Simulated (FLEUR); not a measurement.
# EuZn2As2: cost and accuracy of the basis cutoff, part 2 of 2

Wanted: the cheapest choice of the basis cutoff that holds the magnetic results of EuZn2As2.

FLEUR MaX-R8.1; PBE with U = 6.7 eV, J = 0.7 eV on Eu f; all-electron FLAPW, Dirac cores, scalar-relativistic bands.

So far, largest spin moment in the muffin-tin sphere (μB): step 2 (rung 1 (Kmax 2.16 1/bohr), start ferro +) 6.72; step 3 (kmax 2.7 1/bohr, gmax 8.1 1/bohr) 6.94; step 4 (kmax 3.24 1/bohr, gmax 9.7 1/bohr) 6.96.

## (5) Rung 4 (Kmax 3.78 1/bohr), start ferro +

The input, inp.xml:

```
<?xml version="1.0" encoding="UTF-8" standalone="no"?>
<fleurInput fleurInputVersion="0.39">
   <comment>
      EuZn2As2
   </comment>
   <calculationSetup>
      <cutoffs Kmax="3.78" Gmax="11.3" GmaxXC="11.3" numbands="0"/>
      <scfLoop itmax="130" minDistance="0.0001" maxIterBroyd="15" imix="Anderson" alpha="0.05" precondParam="0.0" spinf="2.0" sdNocoIR="T"/>
      <coreElectrons ctail="T" frcor="F" kcrel="0" coretail_lmax="0"/>
      <xcFunctional name="pbe" relativisticCorrections="F"/>
      <magnetism jspins="2"/>
      <soc l_soc="F" theta="0.0" phi="0.0" spav="F"/>
      <expertModes spex="0" secvar="F"/>
      <geometryOptimization l_f="F" forcealpha="1.0" forcemix="BFGS" epsdisp="0.00001" epsforce="0.00001"/>
      <ldaU l_linMix="F" mixParam="0.05" spinf="1.0"/>
   </calculationSetup>
   <cell>
      <bzIntegration valenceElectrons="71.0" mode="hist" fermiSmearingEnergy="0.00110248">
         <kPointListSelection listName="default-1"/>
         <xi:include xmlns:xi="http://www.w3.org/2001/XInclude" href="kpts.xml"> </xi:include>
      </bzIntegration>
      <xi:include xmlns:xi="http://www.w3.org/2001/XInclude" href="sym.xml"> </xi:include>
      <bulkLattice scale="1.0">
         <bravaisMatrix>
            <row-1>    7.9500911685590090    -0.0000000000377945     0.0000000000000000</row-1>
            <row-2>   -3.9750455842606076     6.8849809143768255     0.0000000000000000</row-2>
            <row-3>    0.0000000000000000     0.0000000000000000    13.3936180668266296</row-3>
         </bravaisMatrix>
      </bulkLattice>
   </cell>
   <atomSpecies>
      <species name="Europium (7.001" element="Eu" atomicNumber="63">
         <mtSphere radius="2.8" gridPoints="925" logIncrement="0.014"/>
         <atomicCutoffs lmax="10" lnonsphr="8"/>
         <electronConfig flipSpins="F">
            <coreConfig>(1s1/2) (2s1/2) (2p1/2) (2p3/2) (3s1/2) (3p1/2) (3p3/2) (4s1/2) (3d3/2) (3d5/2) (4p1/2) (4p3/2) (4d3/2) (4d5/2)</coreConfig>
            <valenceConfig>(5s1/2) (5p1/2) (5p3/2) (6s1/2) (4f5/2) (4f7/2)</valenceConfig>
            <stateOccupation state="(4f5/2)" spinUp="3.0" spinDown="0.0"/>
            <stateOccupation state="(4f7/2)" spinUp="4.0" spinDown="0.0"/>
         </electronConfig>
         <energyParameters s="6" p="6" d="5" f="4"/>
         <ldaU l="3" U="6.7" J="0.7" l_amf="F"/>
         <lo type="SCLO" l="0" n="5" eDeriv="0"/>
         <lo type="SCLO" l="1" n="5" eDeriv="0"/>
      </species>
      <species name="Zinc (Zn)" element="Zn" atomicNumber="30">
         <mtSphere radius="2.33" gridPoints="771" logIncrement="0.016"/>
         <atomicCutoffs lmax="8" lnonsphr="6"/>
         <electronConfig flipSpins="F">
            <coreConfig>(1s1/2) (2s1/2) (2p1/2) (2p3/2) (3s1/2) (3p1/2) (3p3/2)</coreConfig>
            <valenceConfig>(4s1/2) (3d3/2) (3d5/2)</valenceConfig>
         </electronConfig>
         <energyParameters s="4" p="4" d="3" f="4"/>
      </species>
      <species name="Arsenic (As)" element="As" atomicNumber="33">
         <mtSphere radius="2.33" gridPoints="771" logIncrement="0.016"/>
         <atomicCutoffs lmax="8" lnonsphr="6"/>
         <electronConfig flipSpins="F">
            <coreConfig>(1s1/2) (2s1/2) (2p1/2) (2p3/2) (3s1/2) (3p1/2) (3p3/2)</coreConfig>
            <valenceConfig>(4s1/2) (3d3/2) (3d5/2) (4p1/2) (4p3/2)</valenceConfig>
            <stateOccupation state="(4p1/2)" spinUp="0.500000" spinDown="0.500000"/>
            <stateOccupation state="(4p3/2)" spinUp="1.000000" spinDown="1.000000"/>
         </electronConfig>
         <energyParameters s="4" p="4" d="3" f="4"/>
      </species>
   </atomSpecies>
   <atomGroups>
      <atomGroup species="Europium (7.001">
         <relPos label="                   1">.0000000000 .0000000000 .0000000000</relPos>
         <force calculate="T" relaxXYZ="TTT"/>
      </atomGroup>
      <atomGroup species="Zinc (Zn)">
         <relPos label="                   2">-1.000/3.000 1.000/3.000 .3675067300</relPos>
         <relPos label="                   3">1.000/3.000 -1.000/3.000 -.3675067300</relPos>
         <force calculate="T" relaxXYZ="TTT"/>
      </atomGroup>
      <atomGroup species="Arsenic (As)">
         <relPos label="                   4">-1.000/3.000 1.000/3.000 -.2669468700</relPos>
         <relPos label="                   5">1.000/3.000 -1.000/3.000 .2669468700</relPos>
         <force calculate="T" relaxXYZ="TTT"/>
      </atomGroup>
   </atomGroups>
   <output dos="F" band="F" slice="F">
      <bandDOS minEnergy="-.5*Htr" maxEnergy="0.5*Htr" sigma="0.015" storeEVData="T"/>
      <plotting iplot="0" polar="F">
         <plot TwoD="T" vec1="  1.0  0.0  0.0" vec2="  0.0  1.0  0.0" vec3="  0.0  0.0  1.0" zero="  0.0  0.0  0.0" file="plot"/>
      </plotting>
      <moessbauerParams electricFieldGradient="F" isomerShift="F" coreHyperfine="F" valenceHyperfine="F"/>
   </output>
</fleurInput>
```

The input, crystal.txt:

```
EuZn2As2
&input film=F cartesian=F /
4.20700707106  -0.00000000002  0.00000000000
-2.10350353552  3.64337499744  0.00000000000
0.00000000000  0.00000000000  7.08759745260
1.8897261246
1.0 1.0 1.0

5
63 0.00000000000  0.00000000000  0.00000000000 : 7.001
30 0.66666666667  0.33333333333  0.36750673000
30 0.33333333333  0.66666666667  0.63249327000
33 0.66666666667  0.33333333333  0.73305313000
33 0.33333333333  0.66666666667  0.26694687000

&kpt div1=8 div2=8 div3=4 gamma=T /
```

Command:

```console
$ OMP_NUM_THREADS=1 inpgen -f crystal.txt > inpgen.log  # inp.xml is then edited as shown
$ OMP_NUM_THREADS=1 mpirun -n 4 fleur_MPI > fleur.log
```

Log:

```text
[banner, memory and clock lines left out]
Welcome to FLEUR        (www.flapw.de)
      MaX-Release 8.1          (www.max-centre.eu)

 ========== k-point set info ==========
 Selected k-point list: default-1
 k-point list type: mesh
 0 x 0 x 0
 Number of k points: 36

 [... set-up left out ...]
 Iteration:     1   Distance:       7.33660103 me/bohr^3
 Iteration:     2   Distance:       6.27757232 me/bohr^3
 Iteration:     3   Distance:       3.81460590 me/bohr^3
 Iteration:     4   Distance:       2.01299495 me/bohr^3
 Iteration:     5   Distance:       1.32299945 me/bohr^3
[...]
[... left out ...]
            <freeEnergy value="-18967.0204528052"/>
            <extrapolationTo0K value="-18967.0204520985"/>
         </totalEnergy>
         [... left out ...]
         <ldaUDensityMatrixConvergence>
            <distance spin="1" distance="0.000001"/>
            <distance spin="2" distance="0.000000"/>
         </ldaUDensityMatrixConvergence>
         <densityConvergence units="me/bohr^3">
            <chargeDensity spin="1" distance="0.0000455337"/>
            <chargeDensity spin="2" distance="0.0000514143"/>
            <overallChargeDensity distance="0.0000612266"/>
            <spinDensity distance="0.0000753975"/>
         </densityConvergence>
      </iteration>
```

The job ended after 88 s (4 MPI ranks of Arm Neoverse V1, shared host; peak memory 0.36 GiB; 5.9 min of CPU time).

Numbers from this step:

| Quantity | Value |
| --- | --- |
| free energy | -516118.9195 eV |
| program's band gap on this mesh (in a metal only a level spacing) | 0.2694 eV |
| magnetization | 7.000 μB |
| final state | ferromagnetic |
| largest moment | 6.956 μB |

The largest moment is that of rung 3, at 1.9 times its CPU time.

## (6) Rung 5 (Kmax 4.32 1/bohr), start ferro +

inp.xml: that of step 5 with these lines changed.

```diff
@@ -6,3 +6,3 @@
    <calculationSetup>
-      <cutoffs Kmax="3.78" Gmax="11.3" GmaxXC="11.3" numbands="0"/>
+      <cutoffs Kmax="4.32" Gmax="13.0" GmaxXC="13.0" numbands="0"/>
       <scfLoop itmax="130" minDistance="0.0001" maxIterBroyd="15" imix="Anderson" alpha="0.05" precondParam="0.0" spinf="2.0" sdNocoIR="T"/>
```

crystal.txt is that of step 5.

Log:

```text
[banner, memory and clock lines left out]
Welcome to FLEUR        (www.flapw.de)
      MaX-Release 8.1          (www.max-centre.eu)

 ========== k-point set info ==========
 Selected k-point list: default-1
 k-point list type: mesh
 0 x 0 x 0
 Number of k points: 36

 [... set-up left out ...]
 Iteration:     1   Distance:       7.13837605 me/bohr^3
 Iteration:     2   Distance:       6.14020453 me/bohr^3
 Iteration:     3   Distance:       3.80884926 me/bohr^3
 Iteration:     4   Distance:       1.95448365 me/bohr^3
 Iteration:     5   Distance:       1.33918195 me/bohr^3
[...]
[... left out ...]
            <freeEnergy value="-18967.0259294745"/>
            <extrapolationTo0K value="-18967.0259286012"/>
         </totalEnergy>
         [... left out ...]
         <ldaUDensityMatrixConvergence>
            <distance spin="1" distance="0.000001"/>
            <distance spin="2" distance="0.000000"/>
         </ldaUDensityMatrixConvergence>
         <densityConvergence units="me/bohr^3">
            <chargeDensity spin="1" distance="0.0000470204"/>
            <chargeDensity spin="2" distance="0.0000452083"/>
            <overallChargeDensity distance="0.0000610407"/>
            <spinDensity distance="0.0000691626"/>
         </densityConvergence>
      </iteration>
```

The job ended after 3.2 min (4 MPI ranks; peak memory 0.48 GiB; 13 min of CPU time).

Numbers from this step:

| Property | Result |
| --- | --- |
| free energy | -516119.0685 eV |
| program's band gap on this mesh (in a metal only a level spacing) | 0.2519 eV |
| magnetization | 7.000 μB |
| final state | ferromagnetic |
| largest moment | 6.956 μB |

The largest moment is that of rung 4, at 2.2 times its CPU time.

## (7) Side by side

Ladder, by row:

| rung | Kmax (1/bohr) | state from the first start | moment, first (μB) | CPU time (s), all starts |
| --- | --- | --- | --- | --- |
| 1 | 2.16 | ferromagnetic | 6.717 | 78.66 |
| 2 | 2.7 | ferromagnetic | 6.943 | 104 |
| 3 | 3.24 | ferromagnetic | 6.956 | 188.3 |
| 4 | 3.78 | ferromagnetic | 6.956 | 351 |
| 5 | 4.32 | ferromagnetic | 6.956 | 772.8 |

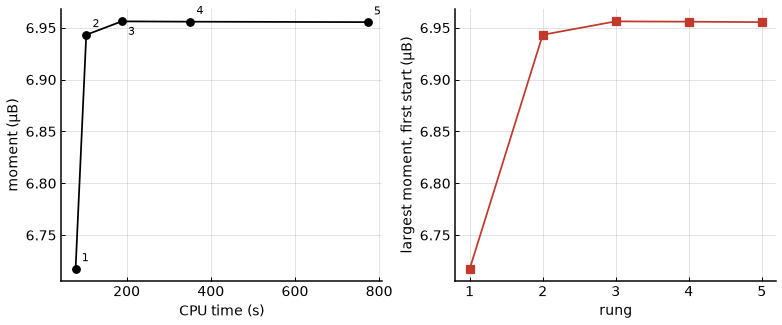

Result against cost, rungs numbered as in the table, and the moment by rung.

## (8) Results

| Property | Result |
| --- | --- |
| range of the moment in the table, first start | 6.72 to 6.96 μB |
| range of CPU time | 79 s to 13 min |
| first rung from which all stay within 0.03 μB of the last | 2 |

**Reading.** From rung 2 on the result stays within 0.012 μB of the last rung, inside the margin of 0.03 μB set for it, at 13 % of the last rung's cost. Only the parallel order fits this cell, so the ladder says nothing of other orders. The f shell is half filled, so the spin-only picture is fair.

[Logs and program files are shortened in this print: banners, set-up blocks, solver, clock and traceback lines can be left out without a mark of their own.]

[Logs are printed without paths, hosts, clocks, repeated set-up lines and the standing remarks that a program may print on its own settings, such as how far it seeks lower states.]

[Hosts, paths, dates, database ids (printed as entryN), source tags and the programs' standing remarks are cut or masked in the printed files.]

[Where a cell is said to come from a database of computed structures, the database is the Materials Project.]
